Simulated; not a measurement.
## Single-point calculation of C

System: C (R-3m, 4 atoms in the cell).
Method: DFT, PBEsol, PAW, plane waves, scalar-relativistic, no spin polarisation.

The structure derives from an entry of the Crystallography Open Database. It belongs to a series of runs on one base structure; here: fixed occupations.

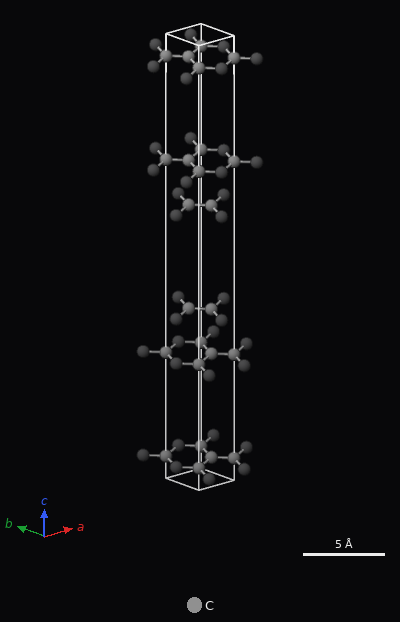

Figure 1. The input geometry (ball-and-stick view of the cell 3 times as large as that of the calculation, set on its symmetry axes, seen at an oblique angle; neighbours outside the cell are drawn fainter). An atom can appear more than once, as a periodic image.

Key numbers:

| quantity | value |
| --- | --- |
| outcome | converged |
| space group (tolerance 0.01 Å) | R-3m (166) |
| electrons treated | 16 |
| free energy | −986.7284 eV |
| Fermi energy | 2.467 eV |
| gap on the k-point mesh | none (metallic) |
| pressure | −0.11 GPa |
| largest force (length of the vector) | 0.181 eV/Å |
| hardware | 2 threads of Arm Neoverse V1, 24 GiB of memory available, shared host |
| wall time | 2.5 s (CPU time 4.7 s) |
| peak memory | 0.33 GiB |

Input:
```yaml
crystal:
  lattice:
    - [1.22999946, 0.71014052, 11.15]
    - [-1.22999946, 0.71014052, 11.15]
    - [0.0, -1.42028104, 11.15]
  atoms:
    - { symbol: C, position: [0.05, 0.05, 0.05] }
    - { symbol: C, position: [0.95, 0.95, 0.95] }
    - { symbol: C, position: [0.283, 0.283, 0.283] }
    - { symbol: C, position: [0.717, 0.717, 0.717] }
hamiltonian:
  xc: pbesol
  pseudopotentials: { kind: paw }
basis:
  ecutwfc: 420
kpoints:
  mp_grid: { grid: [9, 9, 9] }
scf:
  occupations: { method: fixed }
  lower_state_search: "off"
  max_iter: 50
output:
  forces: true
  stress: true
```

Command:
```bash
dft run input.yaml --threads 2 --pin off --max-ram 5120MiB --backend cpu --events-out ev --progress --plain --runs-dir out
```

Output:
```
basis.fft_grid_basis auto: the FFT boxes are laid along the combinations [[1, 0, -1], [0, 1, -1], [0, 0, 1]] of the cell's own vectors, 2.460, 2.460 and 11.240 Å long. The dense box has 18×18×80 points. Along the cell's own vectors, as sized, it would have 80×80×80, 19.75 times as many. [...]
Engine: dft, aarch64-unknown-linux-gnu
Pseudopotentials: kind: paw
Pseudopotential: C, paw, valence charge 4, recommended cutoff 420 eV (normal), C.paw
Functional definition: PBEsol
  exchange = pbesol_x
  correlation = pbesol_c
Crystal: 4 atoms, lattice volume = 58.435 Å³
Basis set: ecut = 420 eV, 1117 PW (Γ), FFT grids on a1−a3, a2−a3, a3, exchange–correlation on 36×36×160 points (8 copies of the dense FFT grid, shifted against one another)
Bands: 12, of which v1, the nominal top of the filled ones, is band 8 counted from 1 (7 counted from 0)
Symmetry: 12 space group operations
Space group: R-3m (ITA 166), of the structure as read, at distance tolerance 3.9e-5 Å
k-points: 85 of 729
Non-local potential: C, projectors of the file, l = 0: 2, l = 1: 2, l = 2: 1
PAW form: soft (Blöchl's): semilocal exchange-correlation on the pseudo side does not see the compensation charge
PAW frozen core: C, regenerated for the run's functional, and the local potential with it (the file was generated under x = pbe(κ = 0.804, μ = 0.2195149727645171), c = pbe(β = 0.06672455060314922))
PAW one-centre angular grid: C, 110 points (default); XC on 64 Gauss nodes
Initial density: superposition of atomic densities (neutral atoms: chi_scale 0, normalization atom), corrected by the library's trained network
Initial wavefunctions: pseudopotential atomic-orbital guess
Functional: x = pbesol(κ = 0.804, μ = 0.12345679012345678), c = pbesol(β = 0.046)
SCF iter   1: F=—  HF=-986.726423 eV  |F-HF|=—  |Δ(HF+E_count)|=         —  Δρ=2.99e-3  dr2=5.37e-3  ethr=1.77e-3  ⟨swp⟩=4.6  Hψ=5223  notcnv=0  defer=164
preconditioner: auto → none  [insulator: Δε(μ)=0.000 eV  Ē_g=15.243 eV  n_scr=6 (ndim 8)  ℏωp=19.4 eV  f_vac=0.397  ε∞_Penn≈2.6]
SCF iter   2: F=—  HF=-986.728250 eV  |F-HF|=—  |Δ(HF+E_count)|=   1.83e-3  Δρ=1.49e-3  dr2=1.49e-3  ethr=3.36e-5  ⟨swp⟩=2.5  Hψ=2508  notcnv=0  defer=170
SCF iter   3: F=—  HF=-986.728226 eV  |F-HF|=—  |Δ(HF+E_count)|=   2.44e-5  Δρ=8.18e-4  dr2=2.41e-4  ethr=9.30e-6  ⟨swp⟩=2.3  Hψ=1581  notcnv=0  defer=170
SCF iter   4: F=—  HF=-986.728316 eV  |F-HF|=—  |Δ(HF+E_count)|=   9.02e-5  Δρ=3.26e-4  dr2=3.43e-5  ethr=1.51e-6  ⟨swp⟩=2.8  Hψ=1591  notcnv=0  defer=169
SCF iter   5: F=—  HF=-986.728382 eV  |F-HF|=—  |Δ(HF+E_count)|=   6.68e-5  Δρ=7.43e-5  dr2=1.50e-6  ethr=2.14e-7  ⟨swp⟩=3.1  Hψ=1786  notcnv=0  defer=151
SCF iter   6: F=-986.728409 eV  HF=-986.728409 eV  |F-HF|=6.91e-7  |Δ(HF+E_count)|=   2.61e-5  Δρ=1.77e-5  dr2=8.82e-8  ethr=6.25e-10  ⟨swp⟩=8.7  Hψ=7245  notcnv=0
WARN: a fill by count may have filled part of one level: at k-index 22 the highest filled band, 2.466883 eV, and the lowest empty band, 2.466967 eV, stand 8.442e-5 eV apart, within the solve's uncertainty, 3.701e-4 eV. If they are one level, whatever splits it, however little, can move the result. A smearing (`scf.occupations.method` with a `width`) well over the split that the run's distortions make, where the deck can take one, can fill the level evenly. On an open shell (a free atom, a radical) an even fill, a smearing's or one that the run's symmetry operations hold, can lie tenths of an eV above a state that splits the level, and an energy difference taken against it is then off by as much. To look for that state on an open shell, re-run with `crystal.symmetry.detect: false`, without `crystal.symmetry.time_reversal: true` (on a non-collinear deck from a starting moment too), where the deck allows it, and compare the energies; that run can end on one of several states, or fail to converge. If the gap is true, a tighter SCF threshold (`scf.convergence.dr2_threshold`, or `saddle.dr2_threshold`, `phonons.dr2_threshold` by `fd` or `hamiltonian.hubbard.lr.dr2_threshold` where that key governs the SCF) lowers that uncertainty; where it stays it is the eigensolver's: a larger `scf.n_extra_bands` or, on support functions, `scf.eigensolver.kind: davidson` lowers it. See `scf.occupations.method`, Limitations, in the input reference
SCF 1 converged in 6 iterations: F = -986.728409 eV  dr2 = 8.82e-8
  greatest PAW one-centre occupation: 0.672 electrons in one spin orbital (limit 2), on the C atom at site 1 (counted from 0), in its partial waves of l = 0
SCF converged after 6 iterations
Free energy (F): -986.728409 eV
Harris-Foulkes:  -986.728409 eV  (|F-HF|=6.91e-7)
Internal energy: -986.728409 eV  (E = F + TS)
E sigma→0 (E₀):  -986.728409 eV
Fermi energy:    2.466883 eV
--- Per-component energies (eV) ---
  E_band       = -106.715297
  E_kinetic    = 363.171007
  E_local      = -2332.198875  (includes V_loc(G=0)·N_el)
  E_nonlocal   = 109.634260
  E_hartree    = 1008.488241
  E_xc         = -190.314618
  E_vxc        = -236.517803  (∫ρ·V_xc dr)
  E_paw        = -381.908929  (= ΣΔE_a)
  E_vpaw       = -27.788517  (= ΣTr[D̂ρ^β])
  E_aug_tail   = 0.000032  (compensation charges beyond the density's cutoff)
  E_ewald      = 436.316071
  E_core_change = 0.084402  (= ΣΔE_core)
  E_smearing   = -0.000000  (= −TS)
  E_closure    = 0.000000  (closes the sum)
  Σ components = -986.728409   (vs F -986.728409, Δ=0.00e0)
--- Forces (eV/Å), atoms counted from 1 ---
  atom   1  C      0.00000000     0.00000000     0.18055656
  atom   2  C     -0.00000000    -0.00000000    -0.18055656
  atom   3  C      0.00000000     0.00000000     0.15409336
  atom   4  C     -0.00000000    -0.00000000    -0.15409336
  max |Σ_I F_I| component: 0.00e0 eV/Å
--- Stress (GPa, compression-positive) ---
       -0.278815      -0.000000      -0.000000
       -0.000000      -0.278815      -0.000000
       -0.000000      -0.000000       0.230833
  P = ⅓ Tr σ = -0.1089 GPa (-1.089 kbar)
--- Band table (eV; the first three rows and the last of 85) ---
  k-point 0: bands = ["-17.1333", "-16.9791", "-5.7096", "-4.7115", "-0.5211", "-0.5211", "-0.5115", "-0.5115", "5.6719", "7.5774", "8.5990", "10.8179"]
  k-point 1: bands = ["-16.8392", "-16.6878", "-5.3534", "-4.3666", "-1.6462", "-1.6246", "-1.1059", "-1.0894", "6.0694", "7.9386", "8.9771", "10.8773"]
  k-point 2: bands = ["-15.9628", "-15.8196", "-4.3013", "-4.2168", "-4.1727", "-3.3515", "-2.2794", "-2.2567", "7.2589", "9.0089", "10.0017", "10.3854"]
  k-point 84: bands = ["-16.8392", "-16.6878", "-5.3530", "-4.3674", "-1.6463", "-1.6245", "-1.1058", "-1.0895", "6.4492", "6.9269", "10.4149", "10.8567"]
```

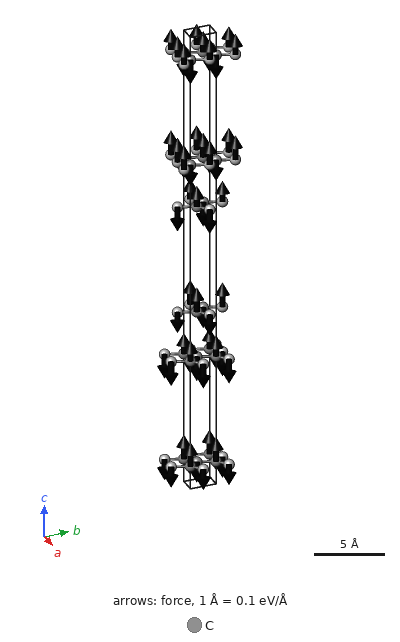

Figure 2. Forces on the atoms as black arrows (ball-and-stick view of the cell 3 times as large as that of the calculation, set on its symmetry axes, seen slightly off an axis; neighbours outside the cell are drawn fainter). The largest act on C1, C2 (0.18 eV/Å); C3, C4 (0.15 eV/Å). Atoms are counted from 1 in the order of the input and aren't labelled in the picture. The geometry is not a stationary point of this energy.

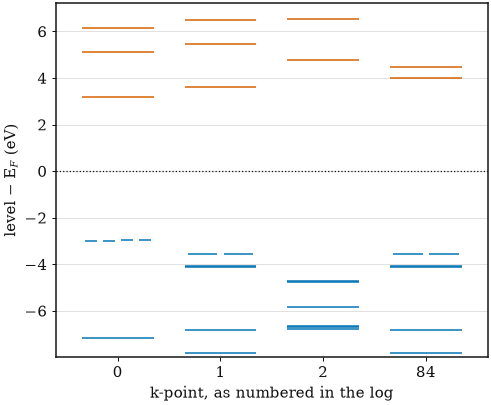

Figure 3. Kohn–Sham levels near the Fermi level (dotted) at the few k-points that the log prints; levels within 0.02 eV of each other stand side by side. The system is metallic on the full mesh.
